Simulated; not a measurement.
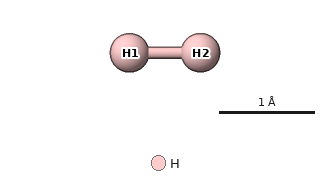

Figure 1. The input geometry (ball-and-stick view, seen at a tilt; atoms are numbered from 1 in the order of the input).

# Geometry relaxation of H2

The run: geometry relaxation of H2. Method and program: RKS PBE0-D4/def2-TZVP.

Figures and captions count atoms from 1; the log counts them from 0 in places.

## Input file
```yaml
crystal:
  periodic: [false, false, false]
  atoms:
    - {symbol: H, position_ang: [2.800746, 0.497978, 2.187435]}
    - {symbol: H, position_ang: [2.681925, 0.001922, 1.641704]}
basis:
  gaussian: {orbitals: def2-TZVP}
hamiltonian: {xc: pbe0, dispersion: d4}
relax: {f_tol: 0.005, max_steps: 200}
```

Hardware: 8 threads of Intel Xeon @ 2.50GHz, 180 GiB of memory available, shared host.

Launch command:
```bash
dft run in.yaml --threads 8 --pin off --events-out ev --progress --plain --max-ram 19148MiB
```

## The program's output
```
Functional definition: PBE0
  name "PBE0"
  cite "Adamo & Barone, J. Chem. Phys. 110, 6158 (1999) doi:10.1063/1.478522"
  cite "Perdew, Burke & Ernzerhof, Phys. Rev. Lett. 77, 3865 (1996) doi:10.1103/PhysRevLett.77.3865"
  parent pbe
  parameter a = 0.25
  parameter kappa = 0.804
  parameter beta = 0.06672455060314922
  exchange = (1 - a)*pbe_x(kappa = kappa, mu = beta*pi^2/3) + a*exact_x
  correlation = pbe_c(beta = beta)
88 factors; their error is unknown
mean field evaluation 1: about -31.7045 eV, gradient 5.0e0 eV
mean field evaluation 2: about -31.7888 eV, gradient 7.3e-1 eV
mean field evaluation 4: about -31.7886 eV, gradient 6.0e-2 eV
mean field evaluation 8: about -31.7886 eV, gradient 1.7e-5 eV
mean field -31.78863833 eV, -1.1682109115 hartree, gradient 1.7e-5 eV, S^2 0.000000; 0 other end points of the search recorded, 0 dependent functions left out
the calculation of the forces begins
reference -31.78865420 eV, -1.1682114947 hartree; 1, 1 occupied and 11, 11 virtual orbitals, 88 factors
relax step   1: F+E_penalty+E_count = -31.79024517 eV  Δ(F+E_penalty+E_count) = +0.000e0 eV  max|allowed force component| = 2.330e-2 eV/Å  Δτ_max = 0.0000 Å  (15 SCF iters, accepted)
these checks for a lower state are left out or cut short: starts, cluster_reference, orbital_swaps, neighbouring_geometries, increment
88 factors; their error is unknown
mean field -31.78865274 eV, -1.1682114412 hartree, gradient 6.2e-5 eV, S^2 0.000000; 0 other end points of the search recorded, 0 dependent functions left out
the calculation of the forces begins
reference -31.78866861 eV, -1.1682120241 hartree; 1, 1 occupied and 11, 11 virtual orbitals, 88 factors
relax step   2: F+E_penalty+E_count = -31.79025929 eV  Δ(F+E_penalty+E_count) = -1.412e-5 eV  max|allowed force component| = 5.807e-4 eV/Å  Δτ_max = 0.0004 Å  (12 SCF iters, accepted)
88 factors; their error is unknown
mean field evaluation 16: about -31.7887 eV, gradient 6.2e-5 eV
mean field -31.78865274 eV, -1.1682114412 hartree, gradient 6.2e-5 eV, S^2 0.000000; 1 other end points of the search recorded, 0 dependent functions left out
the calculation of the forces begins
reference -31.78866861 eV, -1.1682120241 hartree; 1, 1 occupied and 11, 11 virtual orbitals, 88 factors
Total energy: -31.79027515 eV, -1.1682710636 hartree
Atom 0 at     2.800677     0.497691     2.187120 Å, force    -0.000126    -0.000528    -0.000581 eV/Å
Atom 1 at     2.681994     0.002209     1.642019 Å, force     0.000126     0.000528     0.000581 eV/Å
Dipole moment:     0.000000     0.000000     0.000000 e Å
```

## Trajectory as extended XYZ (Å, eV, eV/Å), 2 frames, from step=1 to step=2
```
2
Properties=species:S:1:pos:R:3:forces:R:3 step=1 energy=-31.79024
H     2.8007    0.4980    2.1874   -0.0051  -0.0212  -0.0233
H     2.6819    0.0019    1.6417    0.0051   0.0212   0.0233
2
Properties=species:S:1:pos:R:3:forces:R:3 step=2 energy=-31.79026
H     2.8007    0.4977    2.1871   -0.0001  -0.0005  -0.0006
H     2.6820    0.0022    1.6420    0.0001   0.0005   0.0006
```

## Results in brief

| quantity | value |
| --- | --- |
| outcome | converged |
| total energy | −31.7903 eV |
| mean-field energy | −31.7887 eV |
| dispersion energy | −0.0016 eV |
| SCF solution under orbital rotations | stable |
| largest force (length of the vector) at the end | 0.001 eV/Å |
| dipole moment | 0.00 D |
| peak memory | 0.56 GiB |
